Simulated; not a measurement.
# CBrF₃: valence photoemission at four photon energies

CBrF₃ in the monoclinic space group P2₁/c, with a = 7.962 Å, b = 5.853 Å, c = 8.146 Å and β = 111.7°. Computed with PBE (a plane-wave cutoff of 420 eV and 4 × 4 × 4 k-points); the density of states was taken on 6 × 6 × 6 k-points. Each shell's density of states is weighted with its atomic cross section and broadened (Gaussian of 0.15 eV, Lorentzian of 0.2 eV growing by 0.03 eV per eV of depth).

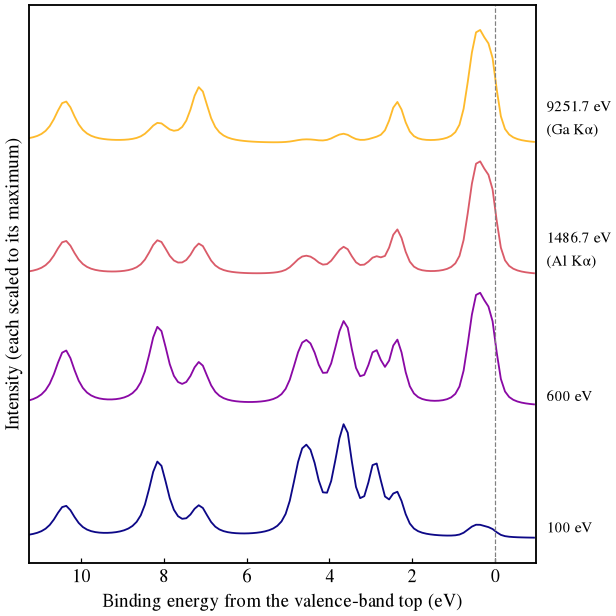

Shares of the plotted intensity:

```
    photon energy  F 2p (%)  Br 4p (%)  Br 4s (%)  F 2s (%)
           100 eV        92          2          1         3
           600 eV        52         31          4        12
1486.7 eV (Al Kα)        24         53          9        13
9251.7 eV (Ga Kα)         3         57         28        11
```

The strongest peak in the plot lies at 3.7 eV for 100 eV photons and at 0.4 eV for 600 eV photons. Br 4p gives 2 % of the plotted intensity at 100 eV and 57 % at 9251.7 eV. Other strong lines lie outside the plot: Br 4s at 14.1 eV (with 9251.7 eV photons) and F 2s at 24.4 eV (with 600, 1486.7 and 9251.7 eV photons).

The levels are Kohn–Sham ones, so measured peaks can lie elsewhere, and satellites and background are missing.

Cost of the run (SCF, bands and DOS, PBE, CBrF3, 20 atoms, k-mesh 4×4×4, cutoff 420 eV, dense mesh 6×6×6): 3.6 min of wall time on 2 threads of Arm Neoverse V1, shared host.
